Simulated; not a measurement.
# HfO₂: the best doping with electrons

HfO₂ (space group P4₂/mnm, No. 136), with a = 4.831 Å and c = 3.210 Å, at 600 K. The bands were computed in the unnamed code with r²SCAN on 10 × 10 × 14 k-points. The Boltzmann equation is solved for rigid bands with a constant relaxation time τ. The cell was relaxed with PBEsol.

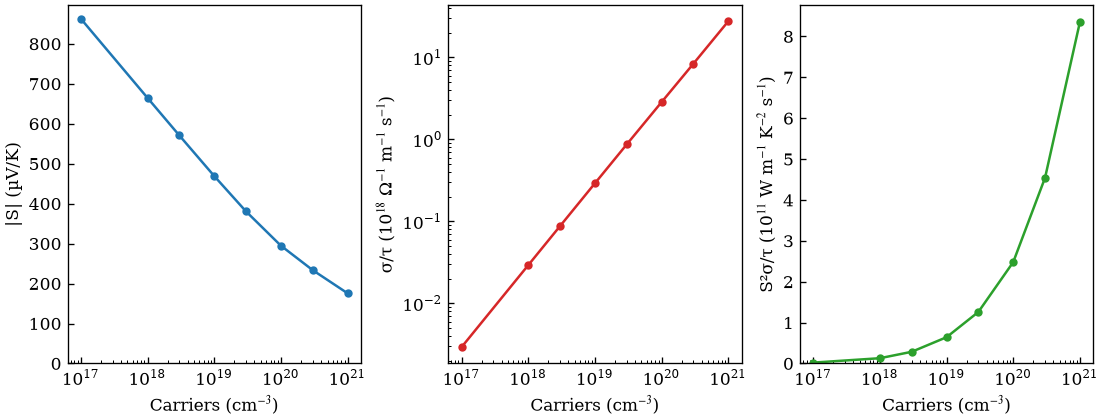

|S| falls with doping while the conductivity rises, so their combination S²σ has a best doping. Here S²σ/τ still rises at 10²¹ cm⁻³, the heaviest doping shown, where |S| is 176 µV/K. To turn this into a power factor one needs τ, which these bands don't give: with τ = 10 fs it would be 84 µW cm⁻¹ K⁻². A crystal with so wide a gap can hardly be doped like this; the curves show what its bands alone would give. The runs have no spin–orbit coupling. This is not the usual form of HfO₂, which has the space group P2₁/c.

Wall times in the study that this comes from, which may hold more runs than are used here (unnamed code, r2SCAN, HfO2, 6 atoms, k-mesh 4×4×6, cutoff 600 eV), all on 4 threads of Arm Neoverse N1, shared host:

| run | dense mesh | wall time |
| --- | --- | --- |
| SCF | – | 9.5 s |
| SCF, dense-mesh levels and bands, from a saved state | 10×10×14 | 31 s |
| SCF and states at listed k-points, from a saved state | – | 40 s |

Each time is that of one step. Some steps read the files of earlier runs, which need not all be listed here.
